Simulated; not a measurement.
**Run report: GaN, single-point calculation**

- system: GaN (P1, 4 atoms in the cell)
- method: DFT PBE, scalar-relativistic, plane waves, PAW, no spin polarisation

The structure derives from an entry of the Crystallography Open Database. It belongs to a series of runs on one base structure; here: all atoms moved at random (sigma 0.03 A a component), cell strained at random (sigma 0.01). Figures and captions count atoms from 1; the log counts them from 0 in places.

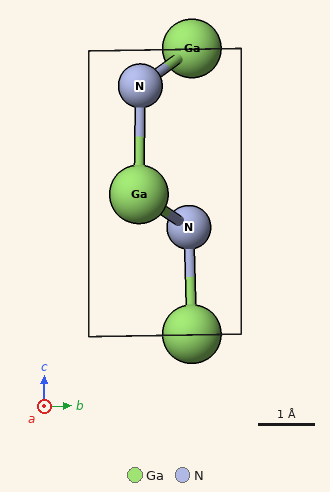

**Figure 1.** The input geometry (ball-and-stick view of the cell of the calculation, along the a axis). An atom can appear more than once, as a periodic image.

## Key numbers

```tsv
quantity	value
outcome	converged
space group (tolerance 0.01 Å)	P1 (1)
electrons treated	36
free energy	−8335.6408 eV
Fermi energy	11.381 eV
gap on the k-point mesh	2.08 eV
pressure	13.79 GPa
largest force (length of the vector)	1.330 eV/Å
hardware	2 threads of Intel Xeon (Sapphire Rapids), 32 GiB of memory available, shared host
wall time	15 s (CPU time 29 s)
peak memory	0.73 GiB
```

## Remarks

The cell is under a pressure of 13.8 GPa at this level, so it is not at its equilibrium volume.

## The input
```yaml
crystal:
  lattice:
    - [3.1539471123, -0.006385567, 0.0044140974]
    - [-1.5825036195, 2.7296765115, 0.020421952]
    - [0.0071708268, 0.042448473, 5.1182818007]
  atoms:
    - { symbol: Ga, position: [0.3531826393, 0.6764471322, 0.0028111282] }
    - { symbol: Ga, position: [0.6665573347, 0.3285379727, 0.4952599185] }
    - { symbol: "N", position: [0.3097903908, 0.656900963, 0.3767970987] }
    - { symbol: "N", position: [0.6704696352, 0.3381139321, 0.8751318546] }
basis:
  ecutwfc: 420
kpoints:
  mp_grid: { grid: [12, 12, 6] }
hamiltonian:
  xc: pbe
scf:
  occupations: { method: gaussian, width: 0.05 }
output:
  forces: true
  stress: true
  eigenvalues: true
  write_density: true
  write_potential: true
  elf: true
  volumetric_format: npy
```

Launch command:
```bash
dft run input.yaml --threads 2 --pin off --max-ram 5120MiB --backend cpu --events-out ev --progress --plain --runs-dir out
```

## What the program printed
```
Engine: dft, x86_64-unknown-linux-gnu
Pseudopotentials: kind: paw
Pseudopotential: Ga, paw, valence charge 13, recommended cutoff 420 eV (normal), Ga.paw
Pseudopotential: N, paw, valence charge 5, recommended cutoff 420 eV (normal), N.paw
Functional definition: PBE
  parameter kappa = 0.804
  parameter beta = 0.06672455060314922
  exchange = pbe_x(kappa = kappa, mu = beta*pi^2/3)
  correlation = pbe_c(beta = beta)
Crystal: 4 atoms, lattice volume = 44.010 Å³
Basis set: ecut = 420 eV, 851 PW (Γ), exchange–correlation on 48×48×72 points (8 copies of the dense FFT grid, shifted against one another)
Bands: 22, of which v1, the nominal top of the filled ones, is band 18 counted from 1 (17 counted from 0)
Symmetry: 1 space group operations
Space group: P1 (ITA 1), of the structure as read, at distance tolerance 3.5e-5 Å
k-points: 436 of 864 (time reversal used)
Non-local potential: Ga, projectors of the file, l = 0: 2, l = 1: 2, l = 2: 3, l = 3: 1
Non-local potential: N, projectors of the file, l = 0: 2, l = 1: 2, l = 2: 1
PAW form: soft (Blöchl's): semilocal exchange-correlation on the pseudo side does not see the compensation charge
PAW one-centre angular grid: Ga, 590 points (default); XC on 64 Gauss nodes
PAW one-centre angular grid: N, 110 points (default); XC on 64 Gauss nodes
Initial density: superposition of atomic densities (neutral atoms: chi_scale 0, normalization atom), corrected by the library's trained network
Initial wavefunctions: pseudopotential atomic-orbital guess
Functional: x = pbe(κ = 0.804, μ = 0.2195149727645171), c = pbe(β = 0.06672455060314922)
SCF iter   1: F=—  HF=-8335.640001 eV  |F-HF|=—  |Δ(HF+E_count)|=         —  Δρ=8.93e-4  dr2=1.71e-4  ethr=1.77e-3  ⟨swp⟩=5.1  Hψ=38704  notcnv=0
preconditioner: auto → Resta (q_TF=auto, 2.638 Å⁻¹)  ε∞=5.0  [insulator: Δε(μ)=2.070 eV  Ē_g=16.832 eV  σ=0.050 eV  W_gap=1.00  n_scr=22 (ndim 8)  ℏωp=33.6 eV  f_vac=0.006  D(μ)=0.00/eV (n_scr^D=0)  ε∞_Penn≈5.0]
SCF iter   2: F=—  HF=-8335.640634 eV  |F-HF|=—  |Δ(HF+E_count)|=   6.33e-4  Δρ=4.55e-4  dr2=3.79e-5  ethr=4.76e-7  ⟨swp⟩=2.4  Hψ=21502  notcnv=0
SCF iter   3: F=—  HF=-8335.640749 eV  |F-HF|=—  |Δ(HF+E_count)|=   1.15e-4  Δρ=1.88e-4  dr2=8.78e-6  ethr=1.05e-7  ⟨swp⟩=2.0  Hψ=16879  notcnv=0
SCF iter   4: F=—  HF=-8335.640768 eV  |F-HF|=—  |Δ(HF+E_count)|=   1.86e-5  Δρ=5.47e-5  dr2=1.19e-6  ethr=2.44e-8  ⟨swp⟩=2.0  Hψ=17394  notcnv=0
SCF iter   5: F=—  HF=-8335.640770 eV  |F-HF|=—  |Δ(HF+E_count)|=   1.84e-6  Δρ=2.04e-5  dr2=1.56e-7  ethr=3.29e-9  ⟨swp⟩=2.6  Hψ=17440  notcnv=0
SCF iter   6: F=-8335.640770 eV  HF=-8335.640770 eV  |F-HF|=1.61e-8  |Δ(HF+E_count)|=   2.25e-7  Δρ=9.40e-6  dr2=4.40e-8  ethr=2.78e-10  ⟨swp⟩=9.3  Hψ=65927  notcnv=0
SCF 1 converged in 6 iterations: F = -8335.640770 eV  dr2 = 4.40e-8
  greatest PAW one-centre occupation: 0.995 electrons in one spin orbital (limit 2), on the Ga atom at site 1 (counted from 0), in its partial waves of l = 2
```

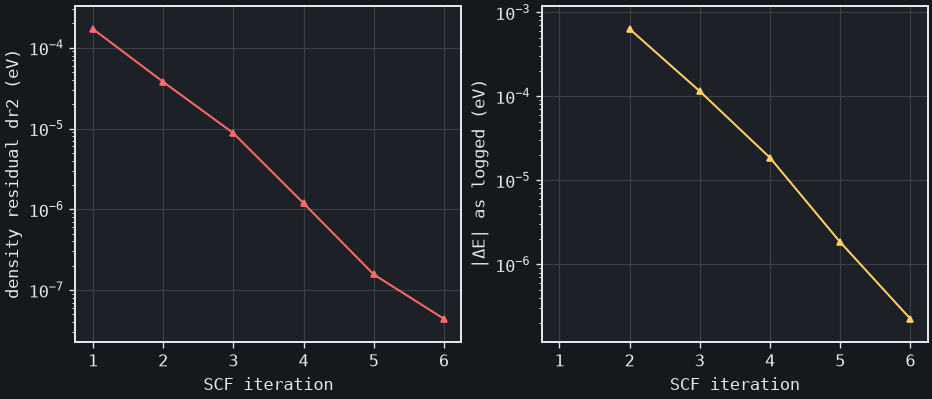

**Figure 2.** Convergence of the self-consistent field: density residual dr2 and size of the energy change against the SCF iteration. The residual falls at every step.

```
SCF converged after 6 iterations
Free energy (F): -8335.640770 eV
Harris-Foulkes:  -8335.640770 eV  (|F-HF|=1.61e-8)
Internal energy: -8335.640770 eV  (E = F + TS)
E sigma→0 (E₀):  -8335.640770 eV
Fermi energy:    11.381383 eV
--- Per-component energies (eV) ---
  E_band       = 8.128054
  E_kinetic    = 497.867933
  E_local      = -3847.330686  (includes V_loc(G=0)·N_el)
  E_nonlocal   = 949.064444
  E_hartree    = 1776.292055
  E_xc         = -258.887879
  E_vxc        = -269.992120  (∫ρ·V_xc dr)
  E_paw        = -4240.495052  (= ΣΔE_a)
  E_vpaw       = -874.064577  (= ΣTr[D̂ρ^β])
  E_aug_tail   = 0.000012  (compensation charges beyond the density's cutoff)
  E_ewald      = -3212.151597
  E_smearing   = -0.000000  (= −TS)
  E_closure    = 0.000000  (closes the sum)
  Σ components = -8335.640770   (vs F -8335.640770, Δ=0.00e0)
--- Forces (eV/Å), atoms counted from 1 ---
  atom   1  Ga    -0.57840230    -0.33740444    -0.53950171
  atom   2  Ga    -1.08003137    -0.37354246     0.63918720
  atom   3  N      1.23096199     0.48539168    -0.13138720
  atom   4  N      0.42748647     0.22556321     0.03170268
  max |Σ_I F_I| component: 1.48e-5 eV/Å
--- Stress (GPa, compression-positive) ---
       13.886227       2.374514      -3.180228
        2.374514      13.425895      -2.758035
       -3.180228      -2.758036      14.043366
  P = ⅓ Tr σ = 13.7852 GPa (137.852 kbar)
--- Band table (eV; the first three rows and the last of 436) ---
  k-point 0: bands = ["-6.0633", "-5.0006", "-3.2970", "-3.2661", "-3.2488", "-3.1452", "-3.1302", "-2.9846", "-2.9700", "-2.8396", "-2.8291", "-1.5794", "2.9865", "9.0971", "9.2161", "10.2039", "10.2902", "10.3427", "12.4200", "14.7503", "19.6252", "20.2968"]
  k-point 1: bands = ["-5.9810", "-5.0347", "-3.2963", "-3.2649", "-3.2309", "-3.1519", "-3.1359", "-2.9748", "-2.9610", "-2.8418", "-2.8334", "-1.8849", "3.5307", "9.1569", "9.2823", "9.4505", "10.1852", "10.2671", "13.0784", "14.8058", "19.4407", "20.3128"]
  k-point 2: bands = ["-5.7680", "-5.1468", "-3.2966", "-3.2621", "-3.1671", "-3.1618", "-3.1301", "-2.9534", "-2.9419", "-2.8481", "-2.8441", "-2.4548", "4.8095", "7.9915", "9.3131", "9.4640", "9.9962", "10.0954", "14.0680", "14.8983", "19.0499", "19.5416"]
  k-point 435: bands = ["-5.0280", "-4.7366", "-3.2344", "-3.1670", "-3.1219", "-3.0013", "-2.9420", "-2.9105", "-2.8965", "-2.8018", "-1.5413", "-1.4485", "3.4201", "3.5904", "8.0302", "8.2194", "8.3499", "8.4976", "14.7738", "14.9192", "18.0205", "18.4303"]
```

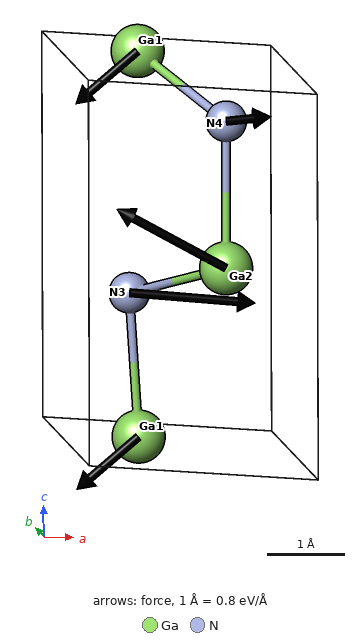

**Figure 3.** Forces on the atoms as black arrows (ball-and-stick view of the cell of the calculation, seen slightly off an axis; atoms are numbered from 1 in the order of the input). The largest act on N3 (1.33 eV/Å); Ga2 (1.31 eV/Å); Ga1 (0.86 eV/Å); N4 (0.48 eV/Å). The geometry is not a stationary point of this energy.

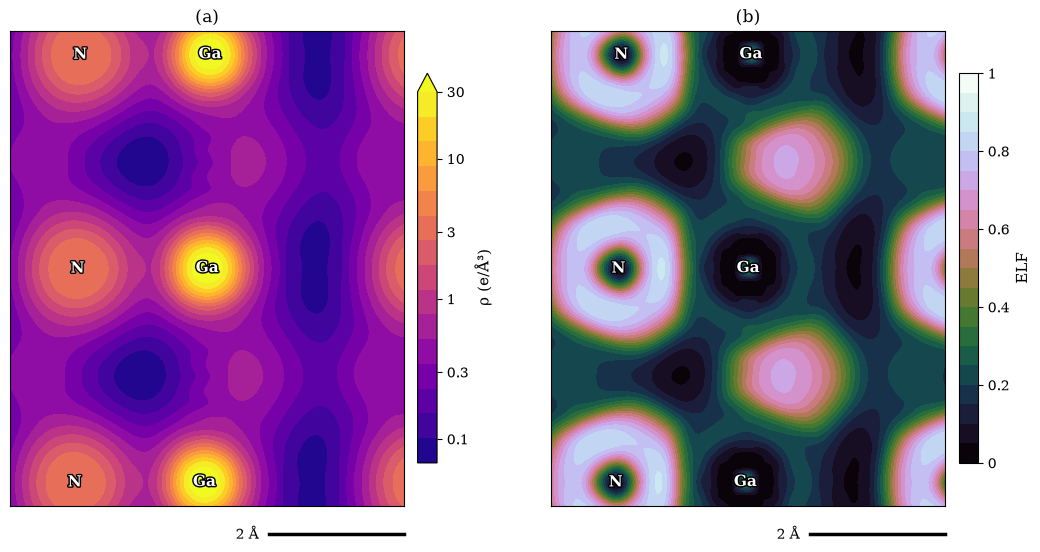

**Figure 4.** (a) valence charge density (pseudo); (b) ELF on the (110) plane of the conventional cell. The section cuts through Ga and N sites. Ga–N (1.92 Å): the density is about 0.82 e/Å³ at the midpoint; the ELF is about 0.50 at the midpoint. Away from the nuclei the density in this plane falls to 0.07 e/Å³ at its lowest. The fields are those of the smooth PAW valence density.

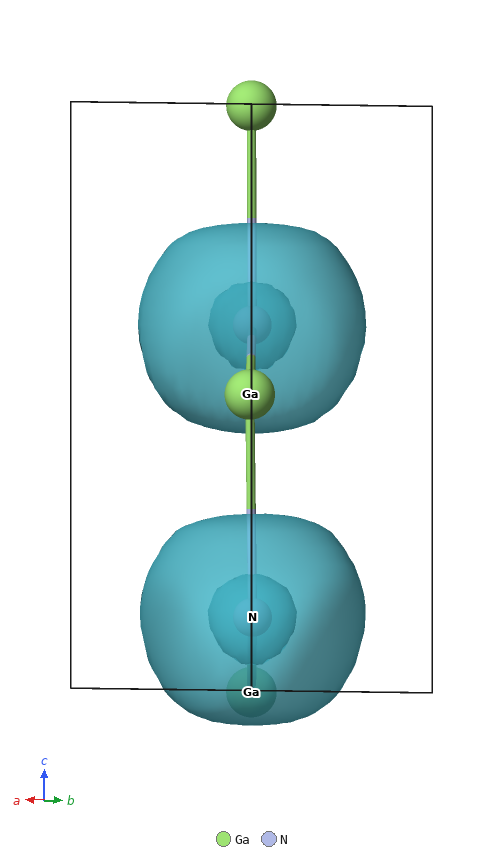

**Figure 5.** Isosurface of the electron localisation function at 0.6 (cyan), seen along [110]. Core shells and regions of very low density are left out. Sticks mark near contacts. The outline is the cell set on symmetry axes. Values along the shortest contacts: Ga–N (1.85 Å): the ELF is about 0.50 at the midpoint. Ga–N (1.91 Å): the ELF is about 0.50 at the midpoint.
